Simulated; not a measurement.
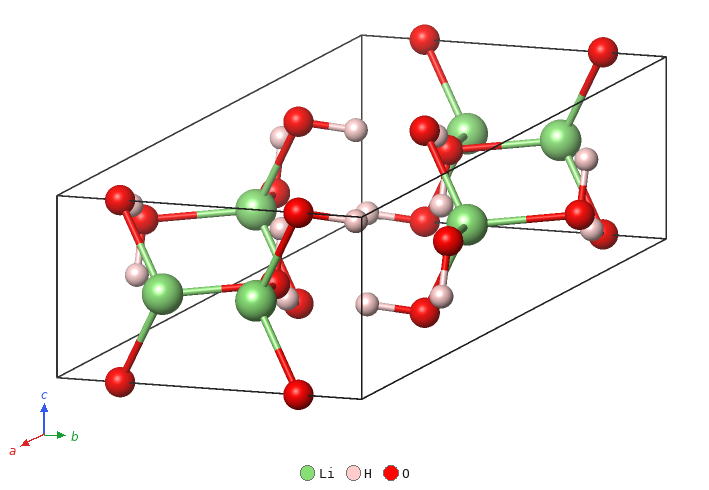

A ball-and-stick rendering, viewed along [111]. The parallelepiped is the conventional unit cell.

The box has a = 7.42 Å, b = 8.31 Å, c = 3.19 Å, α = 90.00°, β = 110.11°, γ = 90.00°.

The composition is LiH3O2.

What kind of lattice is this?

Answer. Base-centred monoclinic.

Which atoms are bonded to H?

Answer. One O at about 1.0 Å.

What does the coordination shell of Li look like?

Answer. Each Li has four O in a distorted tetrahedral arrangement at about 2.0 Å.

Describe the bonded network.

Answer. The bonds build LiH3O2 chains along [001].

The starting point was a measured structure from the Crystallography Open Database. Earlier steps of the study may have refined or changed the cell and positions. The program was used for an electronic-structure calculation on it.

Time and hardware: the run behind this (12 atoms in its input) took 10 s on one thread of Intel Xeon 6975P-C (Granite Rapids), with a peak memory of 0.61 GiB. The host was shared, and the program was a development build.
